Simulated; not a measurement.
# GaGeO4: from a guess to a relaxed structure, part 3 of 3

Where does this trial cell of GaGeO4 go when cell and atoms are let free?

DFT PBE, scalar-relativistic, plane waves, PAW. Earlier steps stand in the parts before.

**4. Relaxation on the finer mesh**

The end of the coarse run is made exact in the group found at a tolerance of 0.06 Å and reduced to its primitive cell.

The input, input.yaml:

```yaml
crystal:
  lattice:
    - [3.5764718474, 0.0, 0.0]
    - [0.0, 3.5764718474, 0.0]
    - [0.0, 0.0, 6.909680955]
  atoms:
    - { symbol: Ga, position: [0.0, 0.0, 0.0] }
    - { symbol: Ge, position: [0.5, 0.5, 0.5] }
    - { symbol: O, position: [0.0, 0.0, 0.6085471925] }
    - { symbol: O, position: [0.0, 0.0, 0.3914528075] }
    - { symbol: O, position: [0.5, 0.0, 0.0] }
    - { symbol: O, position: [0.0, 0.5, 0.0] }
basis:
  ecutwfc: 420
kpoints:
  mp_grid: { grid: [10, 10, 6] }
hamiltonian:
  xc: pbe
scf:
  occupations: { method: gaussian, width: 0.1 }
output:
  forces: true
  stress: true
  eigenvalues: true
  write_density: true
  write_potential: true
  elf: true
  volumetric_format: npy
relax:
  adjacent_minimum: "off"
  f_tol: 0.01
  max_steps: 80
  cell: { stress_tol: 0.05 }
```

Launch:

```
dft run input.yaml --threads 1 --pin off --max-ram 2560MiB --backend cpu --events-out ev --progress --plain --runs-dir out
```

The log of the run:

```text
Warning: RAYON_NUM_THREADS=1 ignored (pool sized by the plan → 1); use --threads N
Engine: dft, x86_64-unknown-linux-gnu
Pseudopotentials: kind: paw
Pseudopotential: Ga, paw, valence charge 13, recommended cutoff 420 eV (normal), Ga.paw
Pseudopotential: Ge, paw, valence charge 14, recommended cutoff 420 eV (normal), Ge.paw
Pseudopotential: O, paw, valence charge 6, recommended cutoff 420 eV (normal), O.paw
Functional definition: PBE
  parameter kappa = 0.804
  parameter beta = 0.06672455060314922
  exchange = pbe_x(kappa = kappa, mu = beta*pi^2/3)
  correlation = pbe_c(beta = beta)
Crystal: 6 atoms, lattice volume = 88.383 Å³
Basis set: ecut = 420 eV, 1731 PW (Γ), exchange–correlation on 48×48×96 points (8 copies of the dense FFT grid, shifted against one another)
Bands: 32, of which v1, the nominal top of the filled ones, is band 26 counted from 1 (25 counted from 0)
Symmetry: 16 space group operations
Space group: P4/mmm (ITA 123), of the structure as read, at distance tolerance 4.5e-5 Å
k-points: 84 of 600
Non-local potential: Ga, projectors of the file, l = 0: 2, l = 1: 2, l = 2: 3, l = 3: 1
Non-local potential: Ge, projectors of the file, l = 0: 2, l = 1: 2, l = 2: 3, l = 3: 1
Non-local potential: O, projectors of the file, l = 0: 2, l = 1: 2, l = 2: 1
PAW form: soft (Blöchl's): semilocal exchange-correlation on the pseudo side does not see the compensation charge
PAW one-centre angular grid: Ga, 590 points (default); XC on 64 Gauss nodes
PAW one-centre angular grid: Ge, 590 points (default); XC on 64 Gauss nodes
PAW one-centre angular grid: O, 110 points (default); XC on 64 Gauss nodes
Initial density: superposition of atomic densities (neutral atoms: chi_scale 0, normalization atom), corrected by the library's trained network
Initial wavefunctions: pseudopotential atomic-orbital guess
Functional: x = pbe(κ = 0.804, μ = 0.2195149727645171), c = pbe(β = 0.06672455060314922)
SCF iter   1: F=—  HF=-10339.493194 eV  |F-HF|=—  |Δ(HF+E_count)|=         —  Δρ=1.06e-2  dr2=9.71e-2  ethr=1.77e-3  ⟨swp⟩=5.8  Hψ=11504  notcnv=0
preconditioner: auto → LDOS  [metal: Δε(μ)=0.004 eV  Ē_g=16.066 eV  σ=0.100 eV  W_gap=0.02  n_scr=20 (ndim 8)  ℏωp=28.2 eV  f_vac=0.101  D(μ)=1.61/eV (n_scr^D=6)  β→1.0]
SCF iter   2: F=—  HF=-10339.849870 eV  |F-HF|=—  |Δ(HF+E_count)|=   3.57e-1  Δρ=7.38e-2  dr2=8.58e0  ethr=1.90e-4  ⟨swp⟩=2.2  Hψ=5521  notcnv=0  defer=138  recentre
SCF iter   3: F=—  HF=-10339.487532 eV  |F-HF|=—  |Δ(HF+E_count)|=   3.62e-1  Δρ=8.67e-3  dr2=6.79e-2  ethr=1.90e-4  ⟨swp⟩=2.0  Hψ=5112  notcnv=0  defer=62
SCF iter   4: F=—  HF=-10339.480998 eV  |F-HF|=—  |Δ(HF+E_count)|=   6.53e-3  Δρ=6.18e-3  dr2=3.56e-2  ethr=1.33e-4  ⟨swp⟩=1.0  Hψ=3253  notcnv=0  defer=2
SCF iter   5: F=—  HF=-10339.475108 eV  |F-HF|=—  |Δ(HF+E_count)|=   5.89e-3  Δρ=1.97e-3  dr2=5.99e-3  ethr=6.97e-5  ⟨swp⟩=1.1  Hψ=2630  notcnv=0  defer=2
SCF iter   6: F=—  HF=-10339.474581 eV  |F-HF|=—  |Δ(HF+E_count)|=   5.26e-4  Δρ=1.25e-3  dr2=2.51e-3  ethr=1.18e-5  ⟨swp⟩=1.0  Hψ=2548  notcnv=0  defer=2
SCF iter   7: F=—  HF=-10339.474412 eV  |F-HF|=—  |Δ(HF+E_count)|=   1.69e-4  Δρ=8.38e-4  dr2=1.24e-3  ethr=4.92e-6  ⟨swp⟩=1.0  Hψ=2548  notcnv=0  defer=2
SCF iter   8: F=—  HF=-10339.474284 eV  |F-HF|=—  |Δ(HF+E_count)|=   1.28e-4  Δρ=2.62e-4  dr2=1.33e-4  ethr=2.43e-6  ⟨swp⟩=1.3  Hψ=2571  notcnv=0  defer=2
SCF iter   9: F=—  HF=-10339.474275 eV  |F-HF|=—  |Δ(HF+E_count)|=   8.92e-6  Δρ=8.37e-5  dr2=1.14e-5  ethr=2.61e-7  ⟨swp⟩=1.1  Hψ=2687  notcnv=0  defer=20
SCF iter  10: F=—  HF=-10339.474357 eV  |F-HF|=—  |Δ(HF+E_count)|=   8.22e-5  Δρ=4.69e-5  dr2=3.65e-6  ethr=2.23e-8  ⟨swp⟩=2.0  Hψ=2832  notcnv=0  defer=20
SCF iter  11: F=—  HF=-10339.474357 eV  |F-HF|=—  |Δ(HF+E_count)|=   2.36e-7  Δρ=1.41e-5  dr2=3.28e-7  ethr=7.16e-9  ⟨swp⟩=1.0  Hψ=2548  notcnv=0  defer=20
SCF iter  12: F=-10339.474357 eV  HF=-10339.474357 eV  |F-HF|=8.00e-10  |Δ(HF+E_count)|=   2.83e-8  Δρ=1.20e-6  dr2=9.23e-10  ethr=1.96e-10  ⟨swp⟩=11.3  Hψ=15863  notcnv=0
SCF 1 converged in 12 iterations: F = -10339.474357 eV  dr2 = 9.23e-10
relax step   1: F+E_penalty+E_count = -10339.47435703 eV  Δ(F+E_penalty+E_count) = +0.000e0 eV  max|allowed force component| = 1.352e-2 eV/Å  Δτ_max = 0.0000 Å  P = -0.336 GPa  Ω = 88.383 Å³  (12 SCF iters, dr2 threshold 1.00e-7 eV, accepted)
Crystal: 6 atoms, lattice volume = 88.638 Å³
Basis set: ecut = 420 eV, 1739 PW (Γ), exchange–correlation on 48×48×96 points (8 copies of the dense FFT grid, shifted against one another)
Initial density: handed on by an earlier stage of this run
Initial wavefunctions: those handed on with the density
iter 1 solved again at ethr=1.81e-6 eV; its pass at ethr=3.10e-3 eV (dr2=9.24e-4 eV) is discarded
SCF iter   1: F=—  HF=-10339.474995 eV  |F-HF|=—  |Δ(HF+E_count)|=         —  Δρ=1.26e-3  dr2=8.86e-4  ethr=1.81e-6  ⟨swp⟩=2.0  Hψ=12307  notcnv=0
preconditioner: auto → LDOS  [metal: Δε(μ)=0.059 eV  Ē_g=16.096 eV  σ=0.100 eV  W_gap=0.31  n_scr=20 (ndim 8)  ℏωp=28.2 eV  f_vac=0.099  D(μ)=2.08/eV (n_scr^D=16)  β→1.0]
SCF iter   2: F=—  HF=-10339.474912 eV  |F-HF|=—  |Δ(HF+E_count)|=   8.24e-5  Δρ=5.48e-4  dr2=2.53e-4  ethr=1.74e-6  ⟨swp⟩=2.0  Hψ=3805  notcnv=0
SCF iter   3: F=—  HF=-10339.474907 eV  |F-HF|=—  |Δ(HF+E_count)|=   5.20e-6  Δρ=9.19e-5  dr2=4.41e-6  ethr=4.96e-7  ⟨swp⟩=2.0  Hψ=3781  notcnv=0
SCF iter   4: F=—  HF=-10339.474906 eV  |F-HF|=—  |Δ(HF+E_count)|=   7.88e-7  Δρ=3.52e-5  dr2=9.43e-7  ethr=1.18e-9  ⟨swp⟩=9.9  Hψ=22419  notcnv=0
SCF iter   5: F=-10339.474906 eV  HF=-10339.474906 eV  |F-HF|=8.20e-8  |Δ(HF+E_count)|=   4.81e-7  Δρ=1.57e-5  dr2=1.72e-7  ethr=1.18e-9  ⟨swp⟩=9.0  Hψ=18442  notcnv=0
SCF 2 converged in 5 iterations: F = -10339.474906 eV  dr2 = 1.72e-7
  Residual-converged pass: ⟨swp⟩=1.0  Hψ=3027  notcnv=0  max |occ|·‖R‖ = 7.1e-9 eV (tolerance 1.0e-8 eV)  dr2=1.72e-7  dr2_onsite=1.01e-8  max |Δocc| = 2.3e-11
relax step   2: F+E_penalty+E_count = -10339.47490575 eV  Δ(F+E_penalty+E_count) = -5.487e-4 eV  max|allowed force component| = 5.035e-3 eV/Å  Δτ_max = 0.0035 Å  P = -0.164 GPa  Ω = 88.638 Å³  energy of the carried Pulay correction = -9.385e-4 eV  (5 SCF iters, dr2 threshold 6.00e-7 eV, accepted)
Crystal: 6 atoms, lattice volume = 89.314 Å³
Basis set: ecut = 420 eV, 1747 PW (Γ), exchange–correlation on 48×48×96 points (8 copies of the dense FFT grid, shifted against one another)
iter 1 solved again at ethr=7.02e-6 eV; its pass at ethr=3.10e-3 eV (dr2=3.58e-3 eV) is discarded
SCF iter   1: F=—  HF=-10339.473905 eV  |F-HF|=—  |Δ(HF+E_count)|=         —  Δρ=2.62e-3  dr2=3.54e-3  ethr=7.02e-6  ⟨swp⟩=2.0  Hψ=13552  notcnv=0
preconditioner: auto → LDOS  [metal: Δε(μ)=0.061 eV  Ē_g=16.077 eV  σ=0.100 eV  W_gap=0.31  n_scr=16 (ndim 8)  ℏωp=28.1 eV  f_vac=0.105  D(μ)=1.93/eV (n_scr^D=16)  β→1.0]
SCF iter   2: F=—  HF=-10339.473824 eV  |F-HF|=—  |Δ(HF+E_count)|=   8.06e-5  Δρ=1.68e-3  dr2=3.85e-3  ethr=6.94e-6  ⟨swp⟩=2.0  Hψ=3710  notcnv=0
SCF iter   3: F=—  HF=-10339.473345 eV  |F-HF|=—  |Δ(HF+E_count)|=   4.79e-4  Δρ=3.23e-4  dr2=8.85e-5  ethr=6.94e-6  ⟨swp⟩=2.0  Hψ=3462  notcnv=0
SCF iter   4: F=—  HF=-10339.473394 eV  |F-HF|=—  |Δ(HF+E_count)|=   4.97e-5  Δρ=1.48e-4  dr2=2.06e-5  ethr=1.73e-7  ⟨swp⟩=2.0  Hψ=3605  notcnv=0
SCF iter   5: F=—  HF=-10339.473390 eV  |F-HF|=—  |Δ(HF+E_count)|=   4.80e-6  Δρ=3.29e-5  dr2=7.78e-7  ethr=4.04e-8  ⟨swp⟩=2.0  Hψ=3922  notcnv=0
SCF iter   6: F=-10339.473390 eV  HF=-10339.473390 eV  |F-HF|=1.27e-7  |Δ(HF+E_count)|=   3.76e-8  Δρ=1.65e-5  dr2=2.24e-7  ethr=6.77e-10  ⟨swp⟩=8.5  Hψ=17450  notcnv=0
SCF 3 converged in 6 iterations: F = -10339.473390 eV  dr2 = 2.24e-7
relax step   3: F+E_penalty+E_count = -10339.47338952 eV  Δ(F+E_penalty+E_count) = +1.516e-3 eV  max|allowed force component| = 5.634e-3 eV/Å  Δτ_max = 0.0074 Å  P = -0.028 GPa  Ω = 89.314 Å³  energy of the carried Pulay correction = -3.414e-3 eV  (6 SCF iters, dr2 threshold 3.45e-7 eV, accepted)
[... 11 lines left out ...]
relax step   4: F+E_penalty+E_count = -10339.47719757 eV  Δ(F+E_penalty+E_count) = -3.808e-3 eV  max|allowed force component| = 2.684e-3 eV/Å  Δτ_max = 0.0000 Å  P = +0.040 GPa  Ω = 89.314 Å³  stress off target by 1.16e-1 GPa  SCF on the basis re-selected at this cell (its energy is not comparable with the rows above)  (7 SCF iters)
[... 11 lines left out ...]
relax step   5: F+E_penalty+E_count = -10339.47583859 eV  Δ(F+E_penalty+E_count) = +1.359e-3 eV  max|allowed force component| = 4.756e-3 eV/Å  Δτ_max = 0.0037 Å  P = -0.028 GPa  Ω = 89.755 Å³  energy of the carried Pulay correction = -1.553e-3 eV  (6 SCF iters, dr2 threshold 3.38e-8 eV, accepted)
iter 1 solved again at ethr=9.33e-8 eV; its pass at ethr=3.10e-3 eV (dr2=4.76e-5 eV) is discarded
SCF iter   1: F=—  HF=-10339.475822 eV  |F-HF|=—  |Δ(HF+E_count)|=         —  Δρ=2.51e-4  dr2=1.62e-6  ethr=9.33e-8  ⟨swp⟩=2.7  Hψ=17010  notcnv=0
preconditioner: auto → LDOS  [metal: Δε(μ)=0.061 eV  Ē_g=16.077 eV  σ=0.100 eV  W_gap=0.32  n_scr=16 (ndim 8)  ℏωp=28.0 eV  f_vac=0.109  D(μ)=2.24/eV (n_scr^D=16)  β→1.0]
SCF iter   2: F=—  HF=-10339.477365 eV  |F-HF|=—  |Δ(HF+E_count)|=   1.54e-3  Δρ=4.37e-5  dr2=1.75e-6  ethr=3.17e-9  ⟨swp⟩=2.0  Hψ=4416  notcnv=0
SCF iter   3: F=—  HF=-10339.477365 eV  |F-HF|=—  |Δ(HF+E_count)|=   1.55e-7  Δρ=2.59e-5  dr2=6.54e-7  ethr=3.17e-9  ⟨swp⟩=2.0  Hψ=4397  notcnv=0
SCF iter   4: F=—  HF=-10339.477365 eV  |F-HF|=—  |Δ(HF+E_count)|=   1.69e-7  Δρ=6.46e-6  dr2=3.14e-8  ethr=1.28e-9  ⟨swp⟩=2.1  Hψ=3444  notcnv=0
SCF iter   5: F=—  HF=-10339.477365 eV  |F-HF|=—  |Δ(HF+E_count)|=   2.16e-8  Δρ=1.44e-6  dr2=1.54e-9  ethr=6.16e-11  ⟨swp⟩=2.0  Hψ=4817  notcnv=0
SCF iter   6: F=—  HF=-10339.477365 eV  |F-HF|=—  |Δ(HF+E_count)|=   1.68e-9  Δρ=3.65e-7  dr2=9.42e-11  ethr=3.02e-12  ⟨swp⟩=2.0  Hψ=4692  notcnv=0
SCF iter   7: F=-10339.477365 eV  HF=-10339.477365 eV  |F-HF|=0.00e0  |Δ(HF+E_count)|=  1.53e-10  Δρ=8.00e-8  dr2=3.29e-12  ethr=1.00e-12  ⟨swp⟩=5.1  Hψ=11216  notcnv=0
SCF 6 converged in 7 iterations: F = -10339.477365 eV  dr2 = 3.29e-12
relax step   6: F+E_penalty+E_count = -10339.47736463 eV  Δ(F+E_penalty+E_count) = -1.526e-3 eV  max|allowed force component| = 4.047e-3 eV/Å  Δτ_max = 0.0000 Å  P = -0.015 GPa  Ω = 89.755 Å³  stress off target by 4.24e-2 GPa  SCF on the basis re-selected at this cell (its energy is not comparable with the rows above)  (7 SCF iters)
basis re-selected at this cell: Δ(F+E_penalty+E_count) = -1.526e-3 eV, ΔP = +0.013 GPa vs the last step (what re-selecting the basis moved, of the pressure what is left beyond the Pulay correction that the steps carried, after the strain that the cell walked since its last selection, with what the two solves' SCF thresholds leave and, on support functions, any second-order correction that the steps lacked; it is no measure of the basis error at this ecutwfc). This SCF's stress stands 4.24e-2 GPa from its target on what of the cell is left free (relax.cell.stress_tol is 5.00e-2 GPa) and its largest allowed force component is 4.05e-3 eV/Å (relax.f_tol is 1.00e-2 eV/Å): within both
SCF converged after 7 iterations
Free energy (F): -10339.477365 eV
Harris-Foulkes:  -10339.477365 eV  (|F-HF|=0.00e0)
Internal energy: -10339.466153 eV  (E = F + TS)
E sigma→0 (E₀):  -10339.471759 eV
Entropy (-TS):   -0.011212 eV (-1.869 meV/atom)
Fermi energy:    4.174282 eV
--- Per-component energies (eV) ---
  E_band       = -381.022881
  E_kinetic    = 910.964184
  E_local      = -6362.677362  (includes V_loc(G=0)·N_el)
  E_nonlocal   = 1036.760003
  E_hartree    = 2691.789433
  E_xc         = -431.821020
  E_vxc        = -488.335090  (∫ρ·V_xc dr)
  E_paw        = -4637.870058  (= ΣΔE_a)
  E_vpaw       = -861.322927  (= ΣTr[D̂ρ^β])
  E_aug_tail   = 0.009465  (compensation charges beyond the density's cutoff)
  E_ewald      = -3546.620799
  E_smearing   = -0.011212  (= −TS)
  E_closure    = -0.000000  (closes the sum)
  Σ components = -10339.477365   (vs F -10339.477365, Δ=0.00e0)
--- Forces (eV/Å), atoms counted from 1 ---
  atom   1  Ga    -0.00000000    -0.00000000     0.00000000
  atom   2  Ge     0.00000000    -0.00000000     0.00000000
  atom   3  O      0.00000000     0.00000000    -0.00404669
  atom   4  O     -0.00000000     0.00000000     0.00404669
  atom   5  O     -0.00000000    -0.00000000     0.00000000
  atom   6  O     -0.00000000    -0.00000000     0.00000000
  max |Σ_I F_I| component: 8.67e-19 eV/Å
--- Stress (GPa, compression-positive) ---
       -0.042385      -0.000000      -0.000000
       -0.000000      -0.042385      -0.000000
       -0.000000      -0.000000       0.040150
  P = ⅓ Tr σ = -0.0149 GPa (-0.149 kbar)
--- Band table (eV; the first three rows and the last of 84) ---
  k-point 0: bands = ["-21.1823", "-21.1584", "-21.1154", "-21.1134", "-21.1134", "-16.7097", "-14.4935", "-13.1566", "-10.3517", "-8.7789", "-8.7789", "-8.5471", "-8.5413", "-6.6563", "-2.9067", "-1.0581", "-0.8061", "-0.8061", "-0.1160", "-0.1160", "0.9374", "3.6554", "3.8815", "3.8815", "3.9797", "3.9797", "5.8262", "8.0573", "8.3113", "9.5459", "9.5459", "12.0811"]
  k-point 1: bands = ["-21.1823", "-21.1584", "-21.1154", "-21.1134", "-21.1134", "-16.7091", "-14.4952", "-13.1566", "-10.3554", "-8.7789", "-8.7789", "-8.5471", "-8.5295", "-6.6563", "-2.9170", "-1.1250", "-0.8008", "-0.8008", "-0.1230", "-0.1230", "1.0731", "3.6545", "3.8806", "3.8806", "3.9841", "3.9841", "5.6862", "7.5946", "8.9315", "9.5451", "9.5451", "12.0963"]
  k-point 2: bands = ["-21.1823", "-21.1584", "-21.1154", "-21.1134", "-21.1134", "-16.7078", "-14.4984", "-13.1566", "-10.3628", "-8.7789", "-8.7789", "-8.5471", "-8.5057", "-6.6563", "-2.9385", "-1.2403", "-0.7902", "-0.7902", "-0.1376", "-0.1376", "1.3405", "3.6536", "3.8785", "3.8785", "3.9923", "3.9923", "5.3903", "7.2761", "9.5432", "9.5432", "9.6119", "12.1271"]
  k-point 83: bands = ["-21.1863", "-21.1610", "-21.1171", "-21.1171", "-21.1018", "-16.4612", "-12.7974", "-12.7974", "-10.2019", "-9.4141", "-9.2462", "-8.8634", "-8.8634", "-8.7478", "-3.6433", "-2.1114", "-1.4753", "-1.4753", "-1.0371", "1.0907", "3.0982", "3.0982", "3.3952", "3.3952", "4.5681", "5.0869", "6.4833", "8.2892", "8.2892", "8.3967", "10.3001", "14.2412"]
--- Relaxed structure (4 steps of the walk, 4 accepted, 2 SCFs on fresh bases) ---
  F+E_penalty+E_count = -10339.47736463 eV   max|allowed force component| = 4.047e-3 eV/Å   (the final SCF, on the basis selected at the relaxed cell)
  cell:  # Å, volume = 89.7546 Å³
    - [3.56745684098736, -7.490103359677426e-35, 0.0]
    - [-7.490103359677426e-35, 3.56745684098736, 0.0]
    - [0.0, 0.0, 7.052437536630764]
  atoms:
    - { symbol: Ga, position: [-4.978319936559419e-36, 4.82055627659803e-38, -3.138211965346827e-20] }
    - { symbol: Ge, position: [0.5, 0.5, 0.5000000000000001] }
    - { symbol: O, position: [1.0377342966349211e-35, -7.932006236947665e-37, 0.6064376343444642] }
    - { symbol: O, position: [3.6460934746632356e-36, 1.021081465861219e-36, 0.39356236565553615] }
    - { symbol: O, position: [0.5, 4.820556276598008e-38, -3.138211965346827e-20] }
    - { symbol: O, position: [-1.00267570553239e-35, 0.5, -3.138211965346827e-20] }
```

Wall time 2.6 min (1 thread of Intel Xeon at 2.50GHz (Skylake/Cascade Lake), shared host); peak memory 0.53 GiB.

Relaxation path:

```csv
step,E - E(step 1) (eV/cell),largest force component (eV/Å),pressure (GPa),volume (Å³)
1,0.0000,0.0135,-0.34,88.38
2,-0.0005,0.0050,-0.16,88.64
3,0.0010,0.0056,-0.03,89.31
4,-0.0028,0.0027,0.04,89.31
5,-0.0015,0.0048,-0.03,89.75
6,-0.0030,0.0040,-0.01,89.75
```

Step 1 is the start. Steps 4, 6 each repeat the geometry before them on a plane-wave basis chosen anew, so the energy can jump there without any move. The walk judges its steps with a correction for the finite basis (Pulay term) that this column leaves out, so accepted steps can climb here and lower ones be refused.

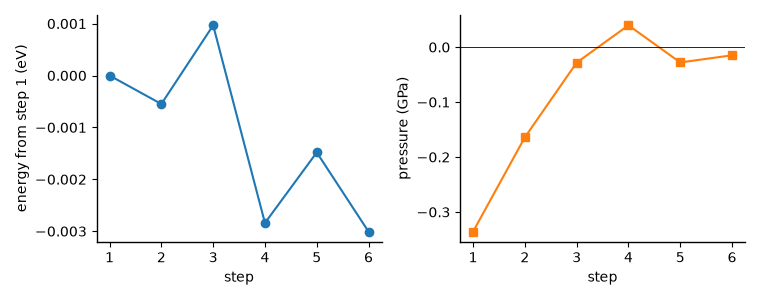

Energy and pressure along the relaxation.

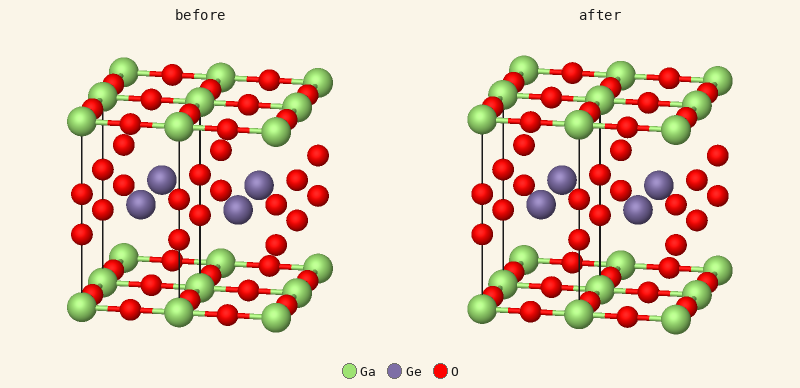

The structure before (left) and after (right) the relaxation, drawn at the same scale.

|  | before | after | change |
| --- | --- | --- | --- |
| a (Å) | 3.576 | 3.567 | -0.3 % |
| b (Å) | 3.576 | 3.567 | -0.3 % |
| c (Å) | 6.910 | 7.052 | +2.1 % |
| volume (Å³/atom) | 14.73 | 14.96 | +1.6 % |
| shortest distance (Å) | 1.500 | 1.501 | +0.1 % |
| space group (0.01 Å) | P4/mmm | P4/mmm | same |

Forces and stress were held to the start's 16 operations: a distortion of lower symmetry was not tested.

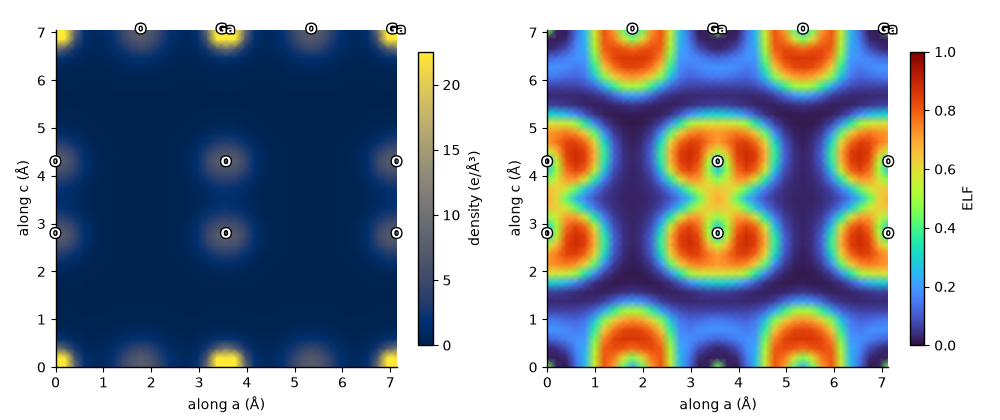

Density (left) and ELF (right) in a lattice plane of the grid's cell (edges 3.57 and 7.05 Å, at 0.000 of the third edge), which holds Ga and O. Only atoms in the plane are labelled; the density scale stops at 22.53 e/Å³. Both are smooth fields of the valence electrons: close to the nuclei they are not physical.

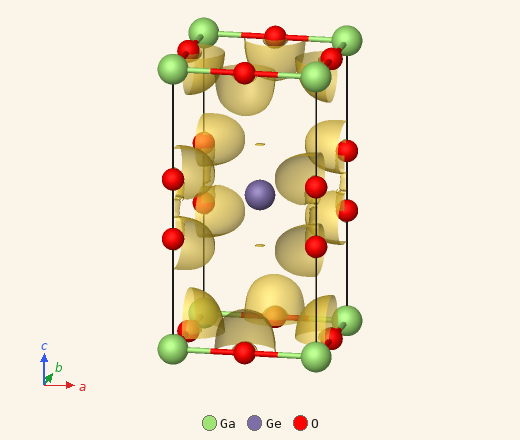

Surface of ELF = 0.63, drawn in one cell.

Maxima of ELF outside the ion cores: 0.88 beside O, off the lines to its neighbours, 0.6 Å from O; 0.69 on the O–O line, 0.8 Å from O; 0.61 beside Ge, off the lines to its neighbours, 1.4 Å from Ge.

**5. Summary of results**

What follows sums up all 3 parts. Changes of volume or cell count from the first structure of part 1.

| quantity | value |
| --- | --- |
| symmetry at the end (tolerance 0.05 Å) | space group P4/mmm (No. 123) |
| conventional cell | a = 3.567 Å, b = 3.567 Å, c = 7.052 Å, α = 90.00°, β = 90.00°, γ = 90.00° |
| volume | 14.96 Å³/atom |
| energy over the elements (uncorrected; H, N, O, F and Cl as molecules) | -0.27 eV/atom |
| gap on the mesh | none (metal) |

In words: The space group P4/mmm (No. 123) is kept, and the volume per atom grows by 37.0 % from the first guess. A negative formation energy is needed for stability but isn't enough; other structures and compounds were not set against it here. No finished test with a distortion of lower symmetry is shown, so the end may be a saddle point. Spin polarisation is off in the runs that give these values; a magnetic solution could lie lower.
